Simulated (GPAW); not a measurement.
## PbI2 (P-3m1): G0W0 with GPAW, start to end

Wanted: ground state, empty states, screening and self-energy for PbI2 (P-3m1).

Program: GPAW 26.7.0. Level of theory: PBE and many-body steps on it, plane waves. Results are calculated unless marked as measured.

### Step 1. The starting structure

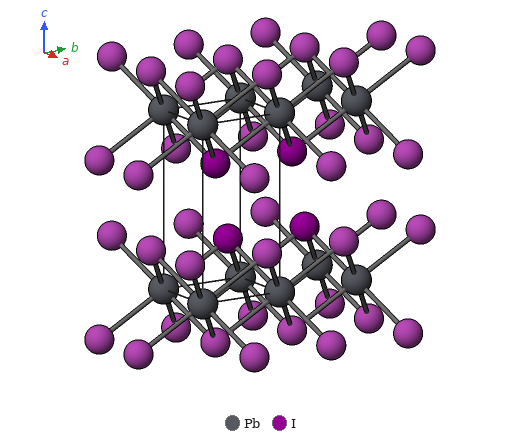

The cell as given, slightly off an axis (lead dark grey, iodine purple). 1×2×1 cells are drawn. Some periodic images of atoms are drawn too.

The cell and positions come from the Crystallography Open Database and are kept as given unless a step says otherwise. Spin-orbit coupling is left out unless a step names it.

### Step 2. Ground state

This step: GPAW 26.7.0; DFT, PBE, plane waves, PAW.

The ground-state density comes first.

run.py

```python
import json
import numpy as np
from gpaw.mpi import world
from ase import Atoms
from gpaw import GPAW, PW, FermiDirac

atoms = Atoms(['Pb', 'I', 'I'],
    cell=[[4.5550000000, 0.0000000000, 0.0000000000],
      [-2.2775000000, 3.9447457142, 0.0000000000],
      [0.0000000000, 0.0000000000, 6.9770000000]],
    scaled_positions=[[0.0000000000, 0.0000000000, 0.0000000000],
      [0.3333333333, 0.6666666667, 0.2650000000],
      [0.6666666667, 0.3333333333, 0.7350000000]],
    pbc=(True, True, True))
calc = GPAW(mode=PW(450),
    xc='PBE',
    kpts={'size': (6, 6, 4), 'gamma': True},
    occupations=FermiDirac(0.001),
    nbands=-7,
    convergence={'density': 1e-6, 'bands': -3},
    maxiter=100,
    txt='gs.txt')
atoms.calc = calc
res = {'energy': atoms.get_potential_energy()}
kpts = calc.get_ibz_k_points()
res['kpts'] = kpts
res['eigenvalues'] = [calc.get_eigenvalues(kpt=k) for k in range(len(kpts))]
res['n_electrons'] = calc.get_number_of_electrons()
calc.write('gs.gpw')

if world.rank == 0:
    with open('result.json', 'w') as f:
        json.dump(res, f, default=lambda x: x.tolist())
```

Command:

```console
mpirun -n 4 gpaw python run.py
```

Numbers of over 12 decimals in the logs are rounded to 6 here.

Log:

```text
__  _  _
 | _ |_)|_||  |
 |__||  | ||/\| - 26.7.0

Input parameters:
  mode=PW(ecut=450.000000),
  convergence={'density': 1e-06, 'bands': -3},
  kpts=MonkhorstPack(size=(6, 6, 4), gamma=True),
  maxiter=100,
  nbands=-7,
  occupations=Occupations(name='fermi-dirac', width=0.001, fixmagmom=False),
  xc=XC(name='PBE')
  [... matrices ...]
Diagonalizing LCAO Hamiltonian
Converting LCAO to pw mode

             I

         I

       Pb

Atoms  # Å, Bohr magnetons
|   | symbol |         x |        y |        z |    initial magnetic moments |
| 0 |     Pb |  0.000000 | 0.000000 | 0.000000 | ( 0.0000,  0.0000,  0.0000) |
| 1 |      I | -0.000000 | 2.629830 | 1.848905 | ( 0.0000,  0.0000,  0.0000) |
| 2 |      I |  2.277500 | 1.314915 | 5.128095 | ( 0.0000,  0.0000,  0.0000) |

Unit cell  # Å
| periodic |         x |        y |        z |  lengths |     angles |
|      yes |  4.555000 | 0.000000 | 0.000000 | 4.555000 |  90.000000 |
|      yes | -2.277500 | 3.944746 | 0.000000 | 4.555000 |  90.000000 |
|      yes |  0.000000 | 0.000000 | 6.977000 | 6.977000 | 120.000000 |

Number of symmetries: 12
Symmetry operations  # r_c * U_cc + t_c -> r_c
|    | kind |            matrix            |
|  0 |  σ   |  1, 1, 0,  0,-1, 0,  0, 0, 1 |
|  1 |  S6  |  1, 1, 0, -1, 0, 0,  0, 0,-1 |
|  2 |  E   |  1, 0, 0,  0, 1, 0,  0, 0, 1 |
|  3 |  C2  |  1, 0, 0, -1,-1, 0,  0, 0,-1 |
|  4 |  C2  |  0, 1, 0,  1, 0, 0,  0, 0,-1 |
|  5 |  C3  |  0, 1, 0, -1,-1, 0,  0, 0, 1 |
|  6 |  S6  |  0,-1, 0,  1, 1, 0,  0, 0,-1 |
|  7 |  σ   |  0,-1, 0, -1, 0, 0,  0, 0, 1 |
|  8 |  σ   | -1, 0, 0,  1, 1, 0,  0, 0, 1 |
|  9 |  i   | -1, 0, 0,  0,-1, 0,  0, 0,-1 |
| 10 |  C3  | -1,-1, 0,  1, 0, 0,  0, 0, 1 |
| 11 |  C2  | -1,-1, 0,  0, 1, 0,  0, 0,-1 |

BZ-sampling:
  Number of BZ points: 144
  Number of IBZ points: 24

  Monkhorst-Pack size: [6, 6, 4]
  Monkhorst-Pack shift: [0.083333, 0.083333, 0.125]

K-points  # in reciprocal-cell coordinates
|     |                                coordinates |     weight |
|   0 | (  0.00000000,   0.00000000,   0.00000000) | 0.00694444 |
|   1 | (  0.00000000,   0.00000000,   0.25000000) | 0.01388889 |
|   2 | (  0.00000000,   0.00000000,   0.50000000) | 0.00694444 |
|   3 | (  0.16666667,   0.00000000,  -0.25000000) | 0.04166667 |
|   4 | (  0.16666667,   0.00000000,   0.00000000) | 0.04166667 |
|   5 | (  0.16666667,   0.00000000,   0.25000000) | 0.04166667 |
|   6 | (  0.16666667,   0.00000000,   0.50000000) | 0.04166667 |
|   7 | (  0.33333333,  -0.16666667,   0.00000000) | 0.04166667 |
|   8 | (  0.33333333,  -0.16666667,   0.25000000) | 0.08333333 |
|   9 | (  0.33333333,  -0.16666667,   0.50000000) | 0.04166667 |
| ... |                                            |            |
|  23 | (  0.50000000,   0.50000000,   0.50000000) | 0.02083333 |

Plane wave coefficients: 2742
Cutoff: 450.000000 eV

Spin-components: 1 (collinear spins)
Bands:           21
Projectors:      16
Spin-degeneracy: 2
Datatype:        complex128

  Storage: CPU
  Wave functions: 21_635_712 bytes (5_408_928 per core)
  Projectors: 23_696_256 bytes (5_924_064 per core)
  [... matrices ...]
Parallelization:
  kpt:    4
  domain: 1
  band:   1

Density:
  Valence electrons: 28.0
  Components: 1
  Grid points: [24 24 35]
  Charge: 0.0  # |e|

Potential:
  Grid points: [24 24 35]

species:
  Pb:
    name:    Lead
    Z:       82.0
    valence: 14
    core:    68
    charge:  0.0  # [|e|]
    compensation charges:
      type: gauss
      rc: 0.38  # [Å]
      lmax: 2
    cutoffs:
      filter: 2.36  # [Å]
      core: 2.43  # [Å]
    projectors
    | kind |    occ | energy [eV] | rcut [Å] |
    |   6s |  2.000 |     -11.969 |    1.259 |
    |   6p |  2.000 |      -3.506 |    1.275 |
    |   5d | 10.000 |     -21.211 |    1.217 |
    |    s |        |      15.243 |    1.259 |
    |    p |        |      23.705 |    1.275 |
    |    d |        |       6.001 |    1.217 |

    Using partial waves for Pb as LCAO basis

  I:
    name:    Iodine
    Z:       53.0
    valence: 7
    core:    46
    charge:  0.0  # [|e|]
    compensation charges:
      type: gauss
      rc: 0.37  # [Å]
      lmax: 2
    cutoffs:
      filter: 2.06  # [Å]
      core: 2.90  # [Å]
    projectors
    | kind |    occ | energy [eV] | rcut [Å] |
    |   5s |  2.000 |     -17.382 |    1.164 |
    |   5p |  5.000 |      -7.088 |    1.164 |
    |    s |        |       9.829 |    1.164 |
    |    p |        |      20.123 |    1.164 |
    |    d |        |       0.000 |    1.164 |

    Using partial waves for I as LCAO basis

Reference energy: -954356.054697  # eV

eigensolver:
  PPCG
  Converge bands: -3
  niter=2

density mixing:
  MSR1-Mixer
  Pratt-step length: 0.05
  Maximum mixing coefficient: 0.75
  Old densities: 10
  SVD Regularization: 0.005
  Good broyden scale: 1.0
  Trust region scale: 1.0
  Backstep threshold: 4.0
  History deletion threshold: 6.0
  Fourier metric: weight=20.0, sigma=0.015

occupation numbers:
  Fermi-Dirac:
    width: 0.0010  # eV

poisson solver:
  ecut: 3600.000000  # eV

xc functional:
  name: PBE with 2 nearest neighbor stencil

Initialization done in: 0.935 s

convergence criteria:
- Maximum integral of absolute [dens]ity change: 1e-06 electrons / valence electron
- Maximum [total energy] change in last 3 cyles: 0.0005 eV / valence electron
- Maximum integral of absolute [eigenst]ate change: 4e-08 eV^2 / valence electron
maximum number of iterations: 100

SCF iterations
|iter     |     time |      energy | eigst |  dens |
|iter:   1|  |   -8.882333 | +1.17 |       |
|iter:   2|  |   -8.840514 | -0.12 | -1.37 |
|iter:   3|  |   -8.720081 | -0.98 | -1.42 |
|iter:   4|  |   -8.721297 | -2.60 | -1.91 |
|iter:   5|  |   -8.722310c| -3.95 | -2.39 |
|iter:   6|  |   -8.722326c| -5.30 | -3.36 |
|iter:   7|  |   -8.722328c| -6.46 | -3.82 |
|iter:   8|  |   -8.722329c| -7.25 | -4.21 |
|iter:   9|  |   -8.722329c| -7.58c| -4.69 |
|iter:  10|  |   -8.722329c| -8.27c| -5.61 |
|iter:  11|  |   -8.722329c| -8.61c| -6.13c|

Converged in 11 steps
SCF loop duration: 6.440 s (0.585 s/step)
Energy contributions relative to reference atoms: (reference = -954356.054697)
  [... matrices ...]
Energy contributions:
  Kinetic:          24.680389
  Coulomb:         -24.802916
  Zero:             -0.041166
  External:          0.000000
  Xc:               -8.558636
  Entropy:          -0.000000
  Spinorbit:         0.000000
  ----------------------------
  Free energy:      -8.722329
  Extrapolated:     -8.722329

dipole moment: (-9.638338, -16.694090, -29.526534)  # |e|*Ang

Fermi level: 4.027
Eigenvalues  # (at kpt = [0.000, 0.000, 0.000])
| band index |      eig [eV] | occ [0-2] |
|          0 |       -13.407 |     2.000 |
|        ... |               |           |
|          6 |        -8.756 |     2.000 |
|          7 |        -4.129 |     2.000 |
|          8 |         1.559 |     2.000 |
|          9 |         1.665 |     2.000 |
|         10 |         1.665 |     2.000 |
|         11 |         1.761 |     2.000 |
|         12 |         1.761 |     2.000 |
|         13 |         1.986 |     2.000 |
|         14 |         5.152 |     0.000 |
|         15 |         6.051 |     0.000 |
|         16 |         6.051 |     0.000 |
|         17 |         9.149 |     0.000 |
|         18 |        10.217 |     0.000 |
|         19 |        10.615 |     0.000 |
|         20 |        10.645 |     0.000 |

Gap: 2.196 eV
Transition (v -> c):
  (s=0, k=2, n=13, [0.00, 0.00, 0.50]) -> (s=0, k=2, n=14, [0.00, 0.00, 0.50])
No difference between direct/indirect transitions
# Writing to gs.gpw (mode='')
  [... matrices ...]
```

Elapsed: 9.1 s, on 4 MPI ranks of Arm Neoverse V1, shared host; peak memory 0.71 GiB; 36 s of CPU time.

This step gave:

```
total energy               : -8.722 eV
gap                        : 2.196 eV
k of the valence top       : 0, 0, 0.5
k of the conduction bottom : 0, 0, 0.5
least direct gap           : 2.196 eV
```

The gap is direct, at (0.000, 0.000, 0.500).

### Step 3. Bands along the symmetry lines

The cheap functional maps the bands first; the places of the edges decide which points the dearer methods must see.

run.py

```python
import json
import numpy as np
from gpaw.mpi import world
from gpaw import GPAW

path = [[0.000000, 0.000000, 0.000000],
    [0.062500, 0.000000, 0.000000],
    [0.125000, 0.000000, 0.000000],
    [0.187500, 0.000000, 0.000000],
    [0.250000, 0.000000, 0.000000],
    [0.312500, 0.000000, 0.000000],
    [0.375000, 0.000000, 0.000000],
    [0.437500, 0.000000, 0.000000],
    [0.500000, 0.000000, 0.000000],
    [0.479167, 0.041667, 0.000000],
    [0.458333, 0.083333, 0.000000],
    [0.437500, 0.125000, 0.000000],
    [0.416667, 0.166667, 0.000000],
    [0.395833, 0.208333, 0.000000],
    [0.375000, 0.250000, 0.000000],
    [0.354167, 0.291667, 0.000000],
    [0.333333, 0.333333, 0.000000],
    [0.291667, 0.291667, 0.000000],
    [0.250000, 0.250000, 0.000000],
    [0.208333, 0.208333, 0.000000],
    [0.166667, 0.166667, 0.000000],
    [0.125000, 0.125000, 0.000000],
    [0.083333, 0.083333, 0.000000],
    [0.041667, 0.041667, 0.000000],
    [0.000000, 0.000000, 0.000000],
    [0.000000, 0.000000, 0.062500],
    [0.000000, 0.000000, 0.125000],
    [0.000000, 0.000000, 0.187500],
    [0.000000, 0.000000, 0.250000],
    [0.000000, 0.000000, 0.312500],
    [0.000000, 0.000000, 0.375000],
    [0.000000, 0.000000, 0.437500],
    [0.000000, 0.000000, 0.500000],
    [0.062500, 0.000000, 0.500000],
    [0.125000, 0.000000, 0.500000],
    [0.187500, 0.000000, 0.500000],
    [0.250000, 0.000000, 0.500000],
    [0.312500, 0.000000, 0.500000],
    [0.375000, 0.000000, 0.500000],
    [0.437500, 0.000000, 0.500000],
    [0.500000, 0.000000, 0.500000],
    [0.479167, 0.041667, 0.500000],
    [0.458333, 0.083333, 0.500000],
    [0.437500, 0.125000, 0.500000],
    [0.416667, 0.166667, 0.500000],
    [0.395833, 0.208333, 0.500000],
    [0.375000, 0.250000, 0.500000],
    [0.354167, 0.291667, 0.500000],
    [0.333333, 0.333333, 0.500000],
    [0.291667, 0.291667, 0.500000],
    [0.250000, 0.250000, 0.500000],
    [0.208333, 0.208333, 0.500000],
    [0.166667, 0.166667, 0.500000],
    [0.125000, 0.125000, 0.500000],
    [0.083333, 0.083333, 0.500000],
    [0.041667, 0.041667, 0.500000],
    [0.000000, 0.000000, 0.500000],
    [0.500000, 0.000000, 0.500000],
    [0.500000, 0.000000, 0.437500],
    [0.500000, 0.000000, 0.375000],
    [0.500000, 0.000000, 0.312500],
    [0.500000, 0.000000, 0.250000],
    [0.500000, 0.000000, 0.187500],
    [0.500000, 0.000000, 0.125000],
    [0.500000, 0.000000, 0.062500],
    [0.500000, -0.000000, 0.000000],
    [0.333333, 0.333333, 0.500000],
    [0.333333, 0.333333, 0.437500],
    [0.333333, 0.333333, 0.375000],
    [0.333333, 0.333333, 0.312500],
    [0.333333, 0.333333, 0.250000],
    [0.333333, 0.333333, 0.187500],
    [0.333333, 0.333333, 0.125000],
    [0.333333, 0.333333, 0.062500],
    [0.333333, 0.333333, 0.000000]]
calc = GPAW('gs.gpw').fixed_density(kpts=path,
    symmetry='off',
    nbands=24,
    convergence={'bands': 20},
    txt='bands.txt')
res = {}
kpts = calc.get_ibz_k_points()
res['kpts'] = kpts
res['eigenvalues'] = [calc.get_eigenvalues(kpt=k) for k in range(len(kpts))]
res['n_electrons'] = calc.get_number_of_electrons()

if world.rank == 0:
    with open('result.json', 'w') as f:
        json.dump(res, f, default=lambda x: x.tolist())
```

Command:

```console
mpirun -n 4 gpaw python run.py
```

Log:

```text
Diagonalizing LCAO Hamiltonian
Converting LCAO to pw mode
convergence criteria:
- Maximum integral of absolute [eigenst]ate change: 4e-08 eV^2 / valence electron
maximum number of iterations: 100

SCF iterations
|iter     |     time |      energy | eigst |  dens |
|iter:   1|  |             | +1.64 |       |
|iter:   2|  |             | +0.45 |       |
|iter:   3|  |             | -0.31 |       |
[...]
|iter:  10|  |             | -6.56 |       |
|iter:  11|  |             | -7.31 |       |
|iter:  12|  |             | -7.75c|       |
SCF steps: 12
  __  _  _
 | _ |_)|_||  |
 |__||  | ||/\| - 26.7.0

Input parameters:
  mode=PW(ecut=450.000000),
  convergence={'bands': 20},
  gpts=array([24, 24, 35]),
  kpts=KPoints(kpts=array([[ 0.      ,  0.      ,  0.      ],
         [ 0.0625  ,  0.      ,  0.      ],
         [ 0.125   ,  0.      ,  0.      ],
         [ 0.1875  ,  0.      ,  0.      ],
[...]
[ 0.479167,  0.041667,  0.      ],
         [ 0.458333,  0.083333,  0.      ],
[...]
[ 0.416667,  0.166667,  0.      ],
[...]
[ 0.5     ,  0.      ,  0.0625  ],
         [ 0.5     , -0.      ,  0.      ],
[...]
[ 0.333333,  0.333333,  0.125   ],
         [ 0.333333,  0.333333,  0.0625  ],
         [ 0.333333,  0.333333,  0.      ]])),
  maxiter=100,
  nbands=24,
  occupations=Occupations(name='fermi-dirac', width=0.001, fixmagmom=False),
  parallel={},
  symmetry=Symmetry(point_group=False, time_reversal=False),
  xc=XC(name='PBE')
  [... matrices ...]
timing:  # [seconds]
  Total: 0.027  # ━━━━━━━━━━━━━━━━━━━━━━━━━━━━━━━━━━━━━━━━━━━━━━━━━━━━━━━━━━━
```

Elapsed: 25 s, on 4 MPI ranks; peak memory 0.83 GiB; 98 s of CPU time.

This step gave:

```yaml
gap: 2.196 eV
k_of_the_valence_top: 0, 0, 0.5
k_of_the_conduction_bottom: 0, 0, 0.5
least_direct_gap: 2.196 eV
```

The gap is 2.196 eV, as in the run before at this level.

Electronic bands along the path, in eV, zero at the top of the highest filled band:

```
    point  band 11  band 12  band 13  band 14  band 15  band 16  band 17  band 18
        Γ    -1.05    -0.96    -0.96    -0.73     2.43     3.33     3.33     6.43
        M    -2.12    -1.59    -0.80    -0.39     2.84     3.67     4.72     5.07
        K    -2.35    -1.64    -1.64    -0.70     4.29     4.29     4.56     6.41
        Γ    -1.05    -0.96    -0.96    -0.73     2.43     3.33     3.33     6.43
        A    -1.19    -0.78    -0.78     0.00     2.20     3.14     3.14     6.42
        L    -1.76    -1.36    -1.17    -0.67     3.21     3.71     4.13     5.80
        H    -2.70    -0.79    -0.79    -0.08     3.35     3.35     4.14     7.05
        A    -1.19    -0.78    -0.78     0.00     2.20     3.14     3.14     6.42
jump to L    -1.76    -1.36    -1.17    -0.67     3.21     3.71     4.13     5.80
        M    -2.12    -1.59    -0.80    -0.39     2.84     3.67     4.72     5.07
jump to H    -2.70    -0.79    -0.79    -0.08     3.35     3.35     4.14     7.05
        K    -2.35    -1.64    -1.64    -0.70     4.29     4.29     4.56     6.41
```

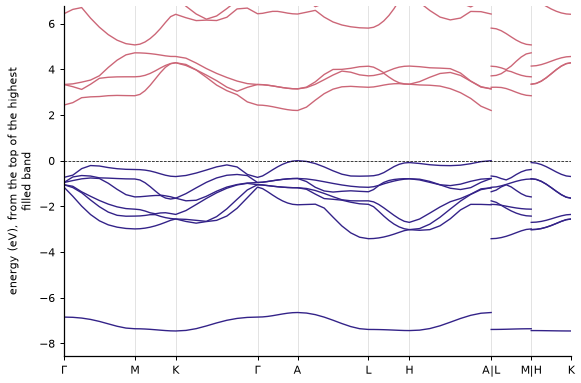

Electronic bands along the path; lines of filled and empty bands in two colours.

### Step 4. Empty states on the mesh, 3×3×4 mesh, 815 bands

The sums over transitions need many empty states on a uniform mesh; this step solves for them.

run.py

```python
import json
import numpy as np
from gpaw.mpi import world
from gpaw import GPAW

calc = GPAW('gs.gpw').fixed_density(kpts={'size': (3, 3, 4), 'gamma': True},
    parallel={'domain': 1, 'band': 1},
    txt='nscf.txt')
calc.diagonalize_full_hamiltonian(nbands=815)
calc.write('full.gpw', mode='all')
res = {}
kpts = calc.get_ibz_k_points()
res['kpts'] = kpts
res['eigenvalues'] = [calc.get_eigenvalues(kpt=k) for k in range(len(kpts))]
res['n_electrons'] = calc.get_number_of_electrons()

if world.rank == 0:
    with open('result.json', 'w') as f:
        json.dump(res, f, default=lambda x: x.tolist())
```

Command:

```console
mpirun -n 4 gpaw python run.py
```

Log:

```text
Diagonalizing LCAO Hamiltonian
Converting LCAO to pw mode
convergence criteria:
- Maximum integral of absolute [eigenst]ate change: 4e-08 eV^2 / valence electron
maximum number of iterations: 100

SCF iterations
|iter     |     time |      energy | eigst |  dens |
|iter:   1|  |             | +1.09 |       |
|iter:   2|  |             | -0.02 |       |
|iter:   3|  |             | -1.21 |       |
[...]
|iter:   9|  |             | -6.43 |       |
|iter:  10|  |             | -7.19 |       |
|iter:  11|  |             | -7.81c|       |
SCF steps: 11
  __  _  _
 | _ |_)|_||  |
 |__||  | ||/\| - 26.7.0

Input parameters:
  mode=PW(ecut=450.000000),
  convergence={'density': 1e-06, 'bands': -3},
  gpts=array([24, 24, 35]),
  kpts=MonkhorstPack(size=(3, 3, 4), gamma=True),
  maxiter=100,
  nbands=21,
  occupations=Occupations(name='fermi-dirac', width=0.001, fixmagmom=False),
  parallel={'domain': 1, 'band': 1},
  xc=XC(name='PBE')
Matrix size: 2712x2712
# Writing to full.gpw (mode='all')
  [... matrices ...]

timing:  # [seconds]
  Total: 64.131  # ━━━━━━━━━━━━━━━━━━━━━━━━━━━━━━━━━━━━━━━━━━━━━━━━━━━━━━━━━━
```

Run time: 70 s. Hardware: 4 MPI ranks; peak memory 3.2 GiB; 4.6 min of CPU time.

Numbers from this step:

| Quantity | Value |
| --- | --- |
| gap | 2.196 eV |
| k of the valence top | 0, 0, 0.5 |
| k of the conduction bottom | 0, 0, 0.5 |
| least direct gap | 2.196 eV |
| k points computed | 10 |
| lowest point of the top converged band, above the valence top | 191.8154 eV |

On this mesh the gap is 2.196 eV.

(Continued in part 2 of 2.)

[Paths, hosts, dates, memory and timing lines, banners, echoed tables and standing remarks are left out of the program output.]

[Logs are printed without paths, hosts, clocks, repeated set-up lines and the standing remarks that a program may print on its own settings, such as how far it seeks lower states.]

[Runs of the session that timed out or met a known fault of the program may be left out.]

[Hosts, paths, dates, database ids (printed as entryN), source tags and the programs' standing remarks are cut or masked in the printed files.]
